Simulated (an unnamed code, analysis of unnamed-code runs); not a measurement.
# C_N in AlN (P6_3mc), charge 0, part 2 of 2

One charge state (0) of a substitutional impurity in AlN (P6_3mc), run in a cell of 96 host atoms with 1 N taken out and 1 C put in.

unnamed code; plane-wave PAW DFT, LDA; relaxation and single points of a defect supercell.

So far: Starting point; Geometry, LDA.

## (3) Single point on the relaxed structure

Level of this step: plane-wave PAW DFT, LDA; single point of a neutral defect supercell on the structure relaxed with LDA (unnamed code).

This run also reports how far each state near the gap is spread, and the spin density at the nuclei.

File q0_M1.point/input.yaml:

```yaml
crystal:
  checkpoint: "../q0_M1.relax_smeared.run"
  host: checkpoint
basis:
  ecutwfc: 420
  xc_grid: 2
hamiltonian:
  xc: lda
kpoints:
  mp_grid: { grid: [1, 1, 1] }
magnetization:
  spin_polarized: true
  initial_magnetization: 1
  spin_locking: { lock_magnetization: hard }
scf:
  occupations: { method: fermi_dirac, width: 0.01 }
  max_iter: 60
output:
  forces: true
  eigenvalues: true
  charged_corrections:
    epsilon: [4.5, 4.5, 4.73]
    static_epsilon: [8.21, 8.21, 9.77]
    defect_position: [0.5, 0.666667, 0.4395]
  eigenstates: { localisation: true }
  populations: true
  efg: {}
  band_densities: [{ bands: [v1, v1] }, { bands: [c1, c1] }]
  write_density: true
  write_potential: true
  volumetric_format: npy
  elf: true
checkpoint:
  write: "../q0_M1.point.run"
  compress: false
  write_wavefunctions: false
  write_every: 100000
```

The run is started by

```
> dft run input.yaml --threads 4 --pin off --max-ram 7536MiB --backend cpu --events-out ev --progress --plain --runs-dir out
```

Numbers of over 12 decimals in the logs are rounded to 6 here.

Log:

```text
[...]
crystal.checkpoint: the structure is that of <dir>, a `relax` run, at its step 10: its result, under lda at a charge of 0 e; 96 atoms read, 1 with a starting moment; this run starts in the magnetic order that was found there; [...]
[...]
Crystal: 96 atoms, lattice volume = 980.230 Å³
Basis set: ecut = 420 eV, 19239 PW (Γ), exchange–correlation on 144×144×144 points (8 copies of the dense FFT grid, shifted against one another)
Bands: 288, of which v1, the nominal top of the filled ones, is band 192 counted from 1 (191 counted from 0)
Symmetry: 1 space group operations
[...]
k-points: 1
[...]
Starting moments: Σ|m| = 1 μB on 1 of 96 sites
[...]
SCF iter   1: F=—  HF=-42650.782222 eV  |F-HF|=—  |Δ(HF+E_count)|=         —  Δρ=6.90e-2 (↑6.88e-2 ↓6.90e-2)  dr2=2.31e2  dr2_m=2.34e-1  M=1.000 μB ∫|m|=1.144 μB  β_m=0.30  ethr=3.10e-3  ⟨swp⟩=6.0  Hψ=2562  notcnv=0  defer=3
[...]
SCF iter  12: F=-42576.562875 eV  HF=-42576.562875 eV  |F-HF|=8.91e-9  |Δ(HF+E_count)|=  4.66e-10  Δρ=5.50e-7 (↑5.16e-7 ↓5.50e-7)  dr2=1.05e-8  dr2_m=2.54e-10  M=1.000 μB ∫|m|=1.085 μB  ethr=4.99e-12  ⟨swp⟩=6.0  Hψ=2359  notcnv=0
SCF 1 converged in 12 iterations: F = -42576.562875 eV  dr2 = 1.05e-8
[...]
SCF converged after 12 iterations
[...]
Magnetization: 1.0000 μB (192.0000 up, 191.0000 down)
Absolute magnetization: 1.0877 μB (∫|ρ↑−ρ↓|, with the PAW one-centre terms)
[...]
Per-site moments (μB) at R_I (Å): [(4.181557852783292e-5, 0.773756), (1.4115037554062663e-5, 0.773891), (-9.565962006506983e-5, 0.773641), [... 93 left out ...]
Free energy (F): -42576.562875 eV
[...]
Internal energy: -42576.562875 eV  (E = F + TS)
E sigma→0 (E₀):  -42576.562875 eV
Entropy (-TS):   -0.000000 eV (-0.000 meV/atom)
Fermi energy:    7.616685 (↑ 9.433523, ↓ 7.616685) eV
[...]
--- Forces (eV/Å), atoms counted from 1 ---
  atom   1  Al    -0.00000742    -0.00022301     0.00086113
  atom   2  Al    -0.00093950     0.00044942     0.00059952
  [... 27 atoms left out ...]
  atom  30  Al    -0.00027256    -0.00416913    -0.00173536
  [... 2 atoms left out ...]
  atom  33  N     -0.00059176    -0.00067841     0.00069869
  [... 39 atoms left out ...]
  atom  73  Al    -0.00040059    -0.00435491     0.00041678
  [... 2 atoms left out ...]
  atom  76  Al    -0.00068873     0.00174673     0.00165787
  atom  77  Al    -0.00087010     0.00114259     0.00315704
  [... 1 atom left out ...]
  atom  79  N     -0.00031245    -0.00017094     0.00043543
  atom  80  N     -0.00018683     0.00004581     0.00106209
  [... 1 atom left out ...]
  atom  82  C      0.00133906     0.00360461    -0.00475624
  [... 2 atoms left out ...]
  atom  85  Al    -0.00012121     0.00099526    -0.00220623
  [... 5 atoms left out ...]
  atom  91  N     -0.00146515     0.00012896    -0.00009801
  [... 5 atoms left out ...]
  max |Σ_I F_I| component: 4.95e-6 eV/Å
--- PAW observables at the nuclei: V_zz in 10²¹ V/m², potentials from the cell's mean, atoms counted from 1 ---
  [... 58 lines on atoms farther from the defect left out ...]
  atom  30  Al V_zz =    -1.747522   η = 0.9525   by run symmetry: allowed
            electrostatic potential = -1232.511277 V   contact ρ = 9982.129400 e/Å³   contact ρ_s (e/Å³): all electrons -0.110841, valence -0.104688
  [... 4 lines on atoms farther from the defect left out ...]
  atom  33  N  V_zz =    +0.694042   η = 0.2994   by run symmetry: allowed
[...]
atom  73  Al V_zz =    +2.463885   η = 0.0219   by run symmetry: allowed
[...]
atom  76  Al V_zz =    +1.719283   η = 0.9808   by run symmetry: allowed
[...]
atom  77  Al V_zz =    +1.723809   η = 0.9490   by run symmetry: allowed
[...]
atom  79  N  V_zz =    +0.657587   η = 0.2908   by run symmetry: allowed
[...]
atom  80  N  V_zz =    +0.641327   η = 0.2869   by run symmetry: allowed
[...]
atom  82  C  V_zz =    +5.266592   η = 0.0029   by run symmetry: allowed
[...]
atom  85  Al V_zz =    +1.210769   η = 0.0174   by run symmetry: allowed
[...]
atom  91  N  V_zz =    +0.628778   η = 0.2411   by run symmetry: allowed
[...]
--- Band table (eV) ---
[...]
--- Löwdin populations: 96 sites ---
  site symbol       q [e]    m [muB]
     0     Al      1.9203    -0.0001
     1     Al      1.9184     0.0001
  [... 27 atoms left out ...]
    29     Al      1.9689    -0.0072
  [... 2 atoms left out ...]
    32      N      5.9960     0.0504
  [... 39 atoms left out ...]
    72     Al      1.9412     0.0542
  [... 2 atoms left out ...]
    75     Al      1.9687    -0.0064
    76     Al      1.9686    -0.0059
  [... 1 atom left out ...]
    78      N      5.9972     0.0478
    79      N      5.9977     0.0466
  [... 1 atom left out ...]
    81      C      5.0435     0.5334
  [... 2 atoms left out ...]
    84     Al      1.9107    -0.0010
  [... 5 atoms left out ...]
    90      N      5.9935     0.0607
  [... 5 atoms left out ...]
  spilling = 0.008036 (of n_electrons = 383.000000)
--- Band densities, each state counted as filled ---
  window                                       electrons  max residual (eV)  cut levels
  bands: [v1, v1]                    1.000000 + 1.000000             4.4e-5           0
  bands: [c1, c1]                    1.000000 + 1.000000             3.8e-5           0
```

It took 13 s on 4 threads of AMD EPYC 9R45, shared host; peak memory 1.8 GiB.

States next to the filling edge at the first k-point, on the run's own zero (eigenstates.tsv). The participation number counts the atoms that a state is spread over, of 96; bands count from 0.

```
spin  band  energy (eV)  occupation  participation  largest share on  share
down   185        6.517        1.00           41.6               N45   0.05
down   186        6.779        1.00           52.9               N48   0.03
down   187        6.779        1.00           52.9               N22   0.03
down   188        6.995        1.00           51.2               C82   0.03
down   189        7.473        1.00            5.2               C82   0.41
down   190        7.475        1.00            5.2               C82   0.41
down   191        7.752        0.00            5.3               C82   0.41
down   192       11.574        0.00           93.5               N94   0.02
down   193       12.029        0.00           89.5              Al89   0.02
down   194       12.029        0.00           89.5              Al42   0.02
down   195       12.363        0.00           87.5              Al54   0.02
  up   186        6.760        1.00           49.9               C82   0.04
  up   187        6.760        1.00           49.9               C82   0.04
  up   188        6.888        1.00           25.6               C82   0.15
  up   189        7.262        1.00           14.2               C82   0.23
  up   190        7.295        1.00            6.2               C82   0.38
  up   191        7.297        1.00            6.1               C82   0.38
  up   192       11.564        0.00           93.6               N94   0.02
  up   193       12.023        0.00           89.7              Al89   0.02
  up   194       12.023        0.00           89.7              Al42   0.02
  up   195       12.358        0.00           87.8              Al54   0.02
  up   196       12.362        0.00           73.8              Al73   0.02
```

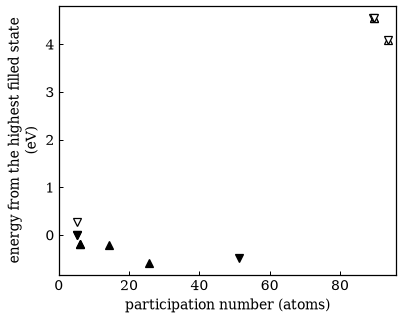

States next to the filling edge at the first k-point: energy against spread. Filled marks are occupied, open marks empty; triangles up and down are the spins.

Under LDA at the zone centre alone, the highest filled state is spin down, spread over 5 of 96 atoms, and the lowest empty one, 0.28 eV above it, is spin down, spread over 5 of 96 atoms.

Valence electrons by atom (Löwdin), nearest atoms first, with the excess over far atoms of the same element, which can also hold differences between inequivalent host sites (the log counts sites from 0):

```csv
atom,distance from the centre (Å),electrons,excess
C82,0.08,5.043,-
Al73,1.92,1.941,0.021
Al76,1.93,1.969,0.048
Al77,1.94,1.969,0.048
Al30,1.94,1.969,0.049
Al85,3.02,1.911,-0.010
N79,3.05,5.997,-0.017
N33,3.05,5.996,-0.018
```

The largest moments in the atoms' spheres: C82 0.30, N92 0.05, N91 0.04, N45 0.04, N33 0.04, N79 0.04 μB.

Contact couplings A = (2/3) μ0 ge μB gN μN ρs / (2S h), for each element's most abundant magnetic isotope:

```csv
atom,isotope,distance from the centre (Å),contact spin density (e/Å³),A (MHz)
Al73,27Al,1.92,0.319,55.2
Al30,27Al,1.94,-0.111,-19.1
Al76,27Al,1.93,-0.105,-18.2
Al77,27Al,1.94,-0.102,-17.7
C82,13C,0.08,0.0742,12.4
Al85,27Al,3.02,0.0512,8.8
Al42,27Al,4.72,0.0319,5.5
Al88,27Al,4.72,0.0313,5.4
Al89,27Al,4.73,0.0310,5.3
N92,14N,3.07,0.0560,2.7
```

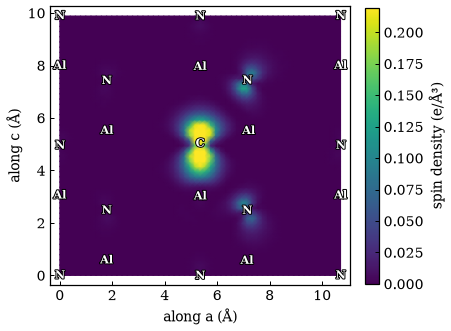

Spin density in the ac plane at fractional y = 0.667, through the centre, with atoms of Al and N and C within 0.45 Å of it.

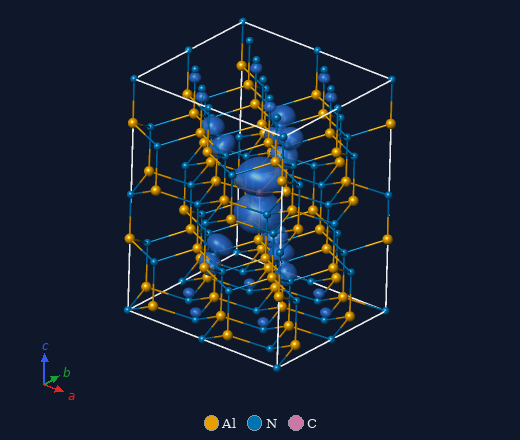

Surface of spin density = 0.013 e/Å³, which holds about 70 % of the integral of its size.

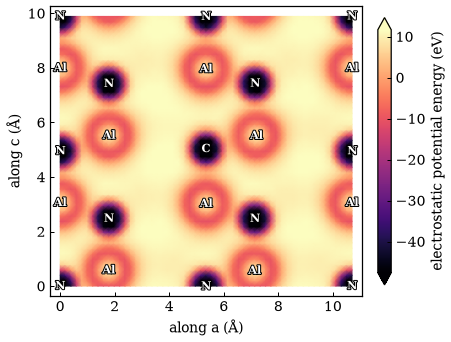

Electrostatic potential energy in the ac plane at fractional y = 0.667, through the centre, with atoms of Al and N and C within 0.45 Å of it. With pseudopotentials it is smooth inside the atoms' cores, unlike the true potential.

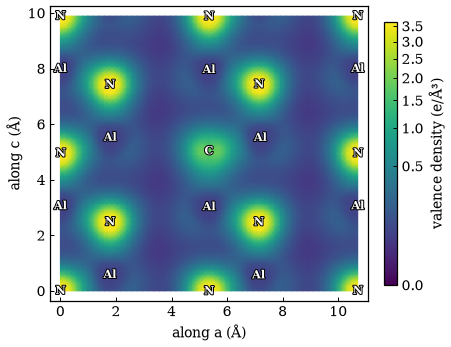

Valence density in the ac plane at fractional y = 0.667, through the centre, with atoms of Al and N and C within 0.45 Å of it. It is the smooth field of the valence electrons, not physical close to the nuclei. The colour scale is stretched toward low values.

From the caveats of place-levels on the LDA run of this state at the zone centre alone, each cut to its opening words:

- charge 0 (1 μB): its only k-point is the zone centre, where a defect's energies can be off by tenths of an eV or more
- charge 0 (1 μB): it set out from the moments of a save, which an earlier run chose

## (4) What came out

| Item | Value |
| --- | --- |
| charge | 0 |
| total moment | 1.00 μB, locked in the input |
| energy gained in the first finished relaxation of this state as set up | 2.96 eV, from the randomly displaced start |
| largest displacement from the ideal sites | 0.08 Å |
| neighbours of C82 | Al 1.91, Al 1.91, Al 1.91, Al 2.00, Al 2.93, N 3.00, N 3.00, N 3.00 Å |
| move of C82 off its site | 0.08 Å |
| highest filled state at the first k-point | spin down, spread over 5 of 96 atoms |
| lowest empty state at the first k-point | 0.28 eV above it, spin down, spread over 5 of 96 atoms |
| largest moment in an atom's sphere | 0.30 μB on C82 |
| largest contact hyperfine coupling | 55 MHz (27Al, Al73) |

At charge 0 the cell relaxes by 2.96 eV from its start (a figure that depends in part on that start) in its first finished relaxation; after the last one (LDA) atoms stand up to 0.08 Å from the ideal sites; at the first k-point the highest filled state is spread over 5 of 96 atoms and the lowest empty one lies 0.28 eV above it. place-levels (LDA) holds charge 0 at 1 μB, and puts (0/−1) at 0.92 eV above the valence top, with a gap of 4.42 eV. The energy fell by 2.965 eV from the randomly displaced start; against the sites as typed, C82 ends farthest off, by 0.08 Å, once the mean shift is taken out. Limits: sampling at the zone centre alone can move energies of charged and open-shell states by tenths of an eV or more in cells of this size; LDA makes the gap too small and tends to spread out bound carriers.

[Logs are printed without paths, hosts, clocks, repeated set-up lines and the standing remarks that a program may print on its own settings, such as how far it seeks lower states.]

[Hosts, paths, dates, database ids (printed as entryN), source tags and the programs' standing remarks are cut or masked in the printed files.]

[A defect's name tells the site on which it was built; relaxed atoms can leave that site.]

[For some hosts the program warned that the k-mesh of the response run may be too coarse for force constants and the static dielectric constant; such warnings are not shown here.]
